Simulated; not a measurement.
# SrZrO₃: what Al Kα photoemission sees of the valence band

SrZrO₃ in the orthorhombic space group Cmcm, with a = 8.270 Å, b = 8.273 Å and c = 8.259 Å. An LDA calculation by the program (a plane-wave cutoff of 420 eV and 4 × 4 × 4 k-points); the density of states was taken on 6 × 6 × 6 k-points. Each shell's density of states is weighted with its atomic cross section and its angular factor (unpolarised light, analyser at 90°) and broadened (Gaussian of 0.3 eV, Lorentzian of 0.1 eV growing by 0.03 eV per eV of depth).

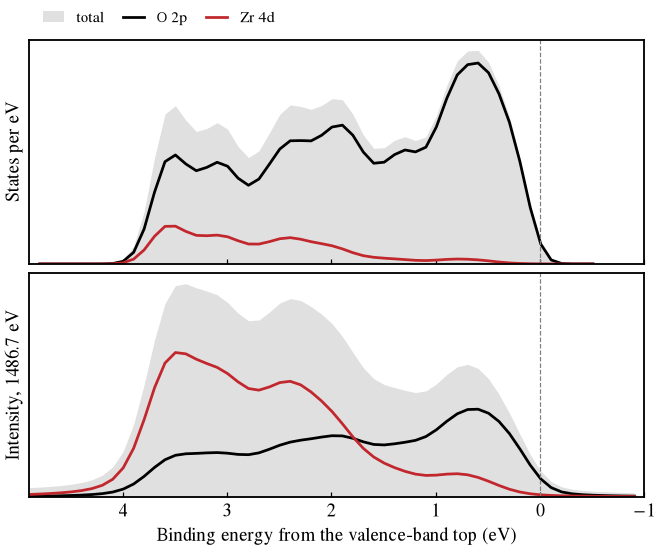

Of the filled states in the plot 83 % are O 2p, but they give 37 % of the intensity that these states yield at 1486.7 eV, since their cross section per electron is small. In the plot the spectrum peaks at 0.7 eV (O 2p, 66 %), 2.4 eV (Zr 4d, 58 %) and 3.4 eV (Zr 4d, 67 %). Other strong lines lie outside the plot: Sr 4p at 14.5 eV and Zr 4p at 25.0 eV.

The levels are Kohn–Sham ones, so measured peaks can lie elsewhere, and satellites and background are missing.

The run (SCF, states at listed k-points, bands and DOS, LDA, SrZrO3, 20 atoms, k-mesh 4×4×4, cutoff 420 eV, dense mesh 6×6×6) took 51 s on 4 threads of Intel Xeon Platinum 8488C (Sapphire Rapids), shared host.
